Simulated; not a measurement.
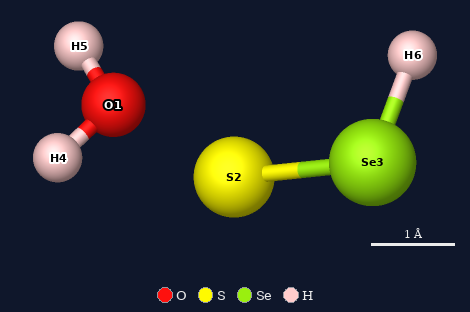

The structure as given in the input (ball-and-stick view, seen on its broad side; atoms are numbered from 1 in the order of the input). Bond lengths as drawn: H–O 0.97 Å, H–Se 1.48 Å and S–Se 2.06 Å.

## Single-point calculation, with input and output: H$_{3}$SeSO (charge +1)

The run: single-point calculation of H$_{3}$SeSO, charge +1. Method and program: RKS PBE0-D4/def2-TZVPP.

The geometry comes from this level: PBE0-D4/def2-TZVP.

Input:
```yaml
crystal:
  periodic: [false, false, false]
  atoms:
    - {symbol: O, position_ang: [-0.587615, 0.511544, -0.953893]}
    - {symbol: S, position_ang: [-0.006213, -1.109260, 0.091096]}
    - {symbol: Se, position_ang: [0.341919, -0.418158, 1.999333]}
    - {symbol: H, position_ang: [-1.506940, 0.424744, -1.255768]}
    - {symbol: H, position_ang: [-0.017983, 0.661371, -1.726442]}
    - {symbol: H, position_ang: [1.776829, -0.070241, 1.845675]}
basis:
  gaussian: {orbitals: def2-TZVPP}
total_charge: 1
hamiltonian: {xc: pbe0, dispersion: d4}
output: {orbitals: {seedname: orbitals}}
```

Machine: 2 threads of Arm Neoverse V1, 23 GiB of memory available, shared host.

Launch command:
```bash
dft run in.yaml --threads 2 --pin off --events-out ev --progress --plain --max-ram 4352MiB
```

The program's output:
```
Functional definition: PBE0
  name "PBE0"
  cite "Adamo & Barone, J. Chem. Phys. 110, 6158 (1999) doi:10.1063/1.478522"
  cite "Perdew, Burke & Ernzerhof, Phys. Rev. Lett. 77, 3865 (1996) doi:10.1103/PhysRevLett.77.3865"
  parent pbe
  parameter a = 0.25
  parameter kappa = 0.804
  parameter beta = 0.06672455060314922
  exchange = (1 - a)*pbe_x(kappa = kappa, mu = beta*pi^2/3) + a*exact_x
  correlation = pbe_c(beta = beta)
1055 factors; their error is unknown
mean field evaluation 1: about -78247.9353 eV, gradient 8.1e1 eV
mean field evaluation 2: about -78202.2803 eV, gradient 1.6e2 eV
mean field evaluation 4: about -78259.2145 eV, gradient 1.4e1 eV
mean field evaluation 8: about -78259.7022 eV, gradient 1.1e-1 eV
mean field evaluation 16: about -78260.1314 eV, gradient 3.9e-4 eV
mean field -78260.13135917 eV, -2876.0067808272 hartree, gradient 5.5e-5 eV, S^2 0.000000; 0 other end points of the search recorded, 0 dependent functions left out
reference -78260.13138371 eV, -2876.0067817290 hartree; 30, 30 occupied and 133, 133 virtual orbitals, 1055 factors
Total energy: -78260.21852349 eV, -2876.0099840571 hartree
```

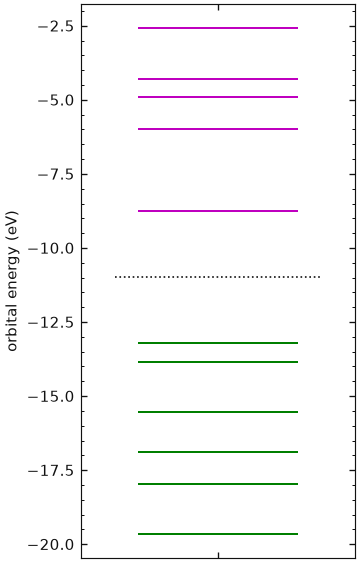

Orbital energies near the frontier; the dotted line parts filled from empty levels, and levels within 0.02 eV of each other stand side by side. Highest filled −13.21 eV, lowest empty −8.76 eV, 4.45 eV apart.

Results in brief:

- outcome: converged
- total energy: −78260.2185 eV
- mean-field energy: −78260.1314 eV
- dispersion energy: −0.0871 eV
- SCF solution under orbital rotations: stable
- HOMO: −13.21 eV
- LUMO: −8.76 eV
- wall time: 3.2 s (CPU time 6 s)
- peak memory: 0.37 GiB
